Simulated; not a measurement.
**Run report: TiSn₇O₁₆, field-gradient calculation (part 1 of 2)**

The run: field-gradient calculation of TiSn₇O₁₆ (defect cell, 24 atoms in the cell). Method and program: DFT, PBE, plane waves, PAW, no spin polarisation.

The structure derives from an entry of the Crystallography Open Database.

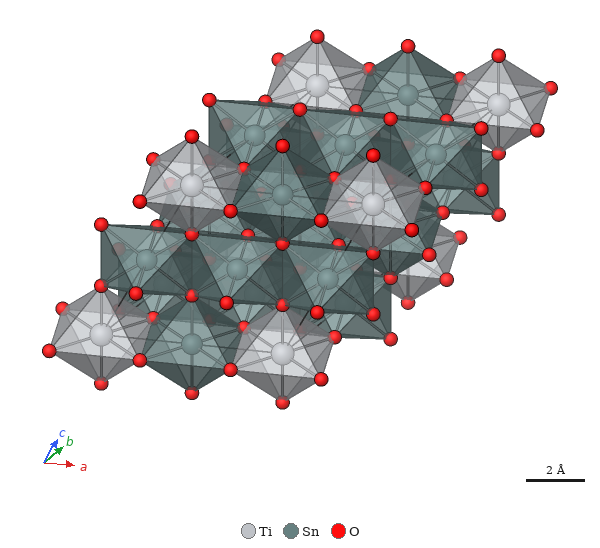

Figure 1. The input geometry (polyhedral view of the reduced cell, seen at an oblique angle; polyhedra are completed across the faces of the cell).

**Input**
```yaml
crystal:
  lattice:
    - [-4.738, 4.738, 3.1865]
    - [4.738, -4.738, 3.1865]
    - [4.738, 4.738, -3.1865]
  atoms:
    - { symbol: Ti, position: [0.0, 0.0, 0.0] }
    - { symbol: Sn, position: [0.5, 0.5, 0.0] }
    - { symbol: Sn, position: [0.5, 0.0, 0.5] }
    - { symbol: Sn, position: [0.0, 0.5, 0.5] }
    - { symbol: Sn, position: [0.5, 0.5, 0.5] }
    - { symbol: Sn, position: [0.0, 0.0, 0.5] }
    - { symbol: Sn, position: [0.0, 0.5, 0.0] }
    - { symbol: Sn, position: [0.5, 0.0, 0.0] }
    - { symbol: O, position: [0.15355, 0.15355, 0.3071] }
    - { symbol: O, position: [0.65355, 0.65355, 0.3071] }
    - { symbol: O, position: [0.65355, 0.15355, 0.8071] }
    - { symbol: O, position: [0.15355, 0.65355, 0.8071] }
    - { symbol: O, position: [0.65355, 0.34645, 0.5] }
    - { symbol: O, position: [0.15355, 0.84645, 0.5] }
    - { symbol: O, position: [0.15355, 0.34645, 0.0] }
    - { symbol: O, position: [0.65355, 0.84645, 0.0] }
    - { symbol: O, position: [0.34645, 0.34645, 0.6929] }
    - { symbol: O, position: [0.84645, 0.84645, 0.6929] }
    - { symbol: O, position: [0.84645, 0.34645, 0.1929] }
    - { symbol: O, position: [0.34645, 0.84645, 0.1929] }
    - { symbol: O, position: [0.34645, 0.65355, 0.5] }
    - { symbol: O, position: [0.84645, 0.15355, 0.5] }
    - { symbol: O, position: [0.84645, 0.65355, 0.0] }
    - { symbol: O, position: [0.34645, 0.15355, 0.0] }
kpoints:
  mp_grid: { grid: [4, 4, 4] }
scf:
  occupations: { method: gaussian, width: 0.3 }
hamiltonian:
  xc: pbe
  pseudopotentials: { kind: paw }
output:
  forces: true
  stress: true
  populations: true
  efg:
    quadrupole_moments_barn: { Ti: 0.247, Sn: -0.132, O: -0.02558 }
    contact_densities: true
```

Command:
```bash
dft run input.yaml --threads 1 --pin off --max-ram 3072MiB --backend cpu --events-out ev --progress --plain --runs-dir out
```

**Log**
```
Sn: output.efg is read without spin–orbit coupling, which moves field gradients at and beside such atoms by some per cent and up to a factor of two; PAW files take it under magnetization.noncollinear and magnetization.spin_orbit
Engine: dft, aarch64-unknown-linux-gnu
Pseudopotentials: kind: paw
Pseudopotential: Ti, paw, valence charge 12, recommended cutoff 420 eV (normal), Ti.paw
Pseudopotential: Sn, paw, valence charge 14, recommended cutoff 420 eV (normal), Sn.paw
Pseudopotential: O, paw, valence charge 6, recommended cutoff 420 eV (normal), O.paw
Functional definition: PBE
  parameter kappa = 0.804
  parameter beta = 0.06672455060314922
  exchange = pbe_x(kappa = kappa, mu = beta*pi^2/3)
  correlation = pbe_c(beta = beta)
Crystal: 24 atoms, lattice volume = 286.130 Å³
Basis set: ecut = 420 eV, 5619 PW (Γ), exchange–correlation on 100×100×100 points (8 copies of the dense FFT grid, shifted against one another)
Bands: 127, of which v1, the nominal top of the filled ones, is band 103 counted from 1 (102 counted from 0)
Symmetry: 8 space group operations
Space group: Fmmm (ITA 69), of the structure as read, at distance tolerance 6.6e-5 Å
k-points: 18 of 64
Non-local potential: Ti, projectors of the file, l = 0: 3, l = 1: 2, l = 2: 3, l = 3: 1
Non-local potential: Sn, projectors of the file, l = 0: 2, l = 1: 2, l = 2: 2, l = 3: 2
Non-local potential: O, projectors of the file, l = 0: 2, l = 1: 2, l = 2: 1
PAW form: soft (Blöchl's): semilocal exchange-correlation on the pseudo side does not see the compensation charge
PAW one-centre angular grid: Ti, 590 points (default); XC on 64 Gauss nodes
PAW one-centre angular grid: Sn, 590 points (default); XC on 64 Gauss nodes
PAW one-centre angular grid: O, 110 points (default); XC on 64 Gauss nodes
Initial density: superposition of atomic densities (neutral atoms: chi_scale 0, normalization atom), corrected by the library's trained network
Initial wavefunctions: pseudopotential atomic-orbital guess
Functional: x = pbe(κ = 0.804, μ = 0.2195149727645171), c = pbe(β = 0.06672455060314922)
SCF iter   1: F=—  HF=-53750.640787 eV  |F-HF|=—  |Δ(HF+E_count)|=         —  Δρ=2.87e-3  dr2=2.29e-2  ethr=1.77e-3  ⟨swp⟩=6.0  Hψ=9688  notcnv=0
preconditioner: auto → Resta (q_TF=auto, 2.583 Å⁻¹)  ε∞=3.9  [insulator: Δε(μ)=1.771 eV  Ē_g=18.061 eV  σ=0.300 eV  W_gap=1.00  n_scr=70 (ndim 8)  ℏωp=30.9 eV  f_vac=0.026  D(μ)=0.00/eV (n_scr^D=0)  ε∞_Penn≈3.9]
SCF iter   2: F=—  HF=-53750.643563 eV  |F-HF|=—  |Δ(HF+E_count)|=   2.78e-3  Δρ=1.91e-3  dr2=6.87e-3  ethr=1.11e-5  ⟨swp⟩=2.1  Hψ=4317  notcnv=0
SCF iter   3: F=—  HF=-53750.643349 eV  |F-HF|=—  |Δ(HF+E_count)|=   2.14e-4  Δρ=9.38e-4  dr2=1.50e-3  ethr=3.34e-6  ⟨swp⟩=2.0  Hψ=3804  notcnv=0
SCF iter   4: F=—  HF=-53750.643825 eV  |F-HF|=—  |Δ(HF+E_count)|=   4.75e-4  Δρ=4.10e-4  dr2=4.04e-4  ethr=7.29e-7  ⟨swp⟩=2.0  Hψ=3762  notcnv=0
SCF iter   5: F=—  HF=-53750.643835 eV  |F-HF|=—  |Δ(HF+E_count)|=   1.03e-5  Δρ=1.13e-4  dr2=3.28e-5  ethr=1.96e-7  ⟨swp⟩=2.0  Hψ=2891  notcnv=0
SCF iter   6: F=—  HF=-53750.644252 eV  |F-HF|=—  |Δ(HF+E_count)|=   4.17e-4  Δρ=5.74e-5  dr2=7.84e-6  ethr=1.59e-8  ⟨swp⟩=2.0  Hψ=3807  notcnv=0
SCF iter   7: F=—  HF=-53750.644253 eV  |F-HF|=—  |Δ(HF+E_count)|=   6.89e-7  Δρ=1.97e-5  dr2=8.39e-7  ethr=3.81e-9  ⟨swp⟩=2.0  Hψ=2991  notcnv=0
SCF iter   8: F=—  HF=-53750.644253 eV  |F-HF|=—  |Δ(HF+E_count)|=   4.58e-7  Δρ=8.42e-6  dr2=1.68e-7  ethr=4.07e-10  ⟨swp⟩=2.0  Hψ=3788  notcnv=0
SCF iter   9: F=-53750.644253 eV  HF=-53750.644253 eV  |F-HF|=3.42e-9  |Δ(HF+E_count)|=   2.13e-8  Δρ=3.20e-6  dr2=2.25e-8  ethr=4.85e-11  ⟨swp⟩=12.1  Hψ=11223  notcnv=0
SCF 1 converged in 9 iterations: F = -53750.644253 eV  dr2 = 2.25e-8
  greatest PAW one-centre occupation: 0.999 electrons in one spin orbital (limit 2), on the Ti atom at site 0 (counted from 0), in its partial waves of l = 0
SCF converged after 9 iterations
Free energy (F): -53750.644253 eV
Harris-Foulkes:  -53750.644253 eV  (|F-HF|=3.42e-9)
Internal energy: -53750.644251 eV  (E = F + TS)
E sigma→0 (E₀):  -53750.644252 eV
Entropy (-TS):   -0.000002 eV (-0.000 meV/atom)
Fermi energy:    10.124998 eV
--- Per-component energies (eV) ---
  E_band       = -642.312426
  E_kinetic    = 4412.525941
  E_local      = -11673.730308  (includes V_loc(G=0)·N_el)
  E_nonlocal   = 569.879143
  E_hartree    = 5844.715528
  E_xc         = -3936.499396
  E_vxc        = -2283.177925  (∫ρ·V_xc dr)
  E_paw        = -32615.740042  (= ΣΔE_a)
  E_vpaw       = -3357.280483  (= ΣTr[D̂ρ^β])
  E_aug_tail   = 0.040074  (compensation charges beyond the density's cutoff)
  E_ewald      = -16351.835193
  E_smearing   = -0.000002  (= −TS)
  E_closure    = -0.000000  (closes the sum)
  Σ components = -53750.644253   (vs F -53750.644253, Δ=0.00e0)
--- Forces (eV/Å), atoms counted from 1 ---
  atom   1  Ti    -0.00000000     0.00000000     0.00000000
  atom   2  Sn     0.00000000     0.00000000    -0.00000000
  atom   3  Sn    -0.00000000     0.00000000     0.00000000
  atom   4  Sn     0.00000000    -0.00000000    -0.00000000
  atom   5  Sn    -0.00000000    -0.00000000    -0.00000000
  atom   6  Sn    -0.00000000    -0.00000000    -0.00000000
  atom   7  Sn     0.00000000     0.00000000     0.00000000
  atom   8  Sn     0.00000000     0.00000000    -0.00000000
  atom   9  O     -1.20241110    -1.20241110    -0.00000000
  atom  10  O     -0.29435963    -0.29435963    -0.00000000
  atom  11  O     -0.20663176    -0.23930967     0.00000000
  atom  12  O     -0.23930967    -0.20663176    -0.00000000
  atom  13  O      0.20805508    -0.20805508     0.00000000
  atom  14  O      0.20805508    -0.20805508     0.00000000
  atom  15  O     -0.51731752     0.51731752    -1.30416830
  atom  16  O     -0.51731752     0.51731752     1.30416830
  atom  17  O      0.29435963     0.29435963     0.00000000
  atom  18  O      1.20241110     1.20241110     0.00000000
  atom  19  O      0.23930967     0.20663176     0.00000000
  atom  20  O      0.20663176     0.23930967     0.00000000
  atom  21  O     -0.20805508     0.20805508    -0.00000000
  atom  22  O     -0.20805508     0.20805508    -0.00000000
  atom  23  O      0.51731752    -0.51731752     1.30416830
  atom  24  O      0.51731752    -0.51731752    -1.30416830
  max |Σ_I F_I| component: 1.11e-15 eV/Å
--- Stress (GPa, compression-positive) ---
        6.873119      -0.456611       0.000000
       -0.456611       6.873119       0.000000
        0.000000       0.000000       7.943856
  P = ⅓ Tr σ = 7.2300 GPa (72.300 kbar)
```

Time and hardware: the run behind this (24 atoms in its input) took 69 s (wall time) on one thread of Arm Neoverse V1, with a peak memory of 0.92 GiB. The host was shared, so the time is rough. The program was a development build.
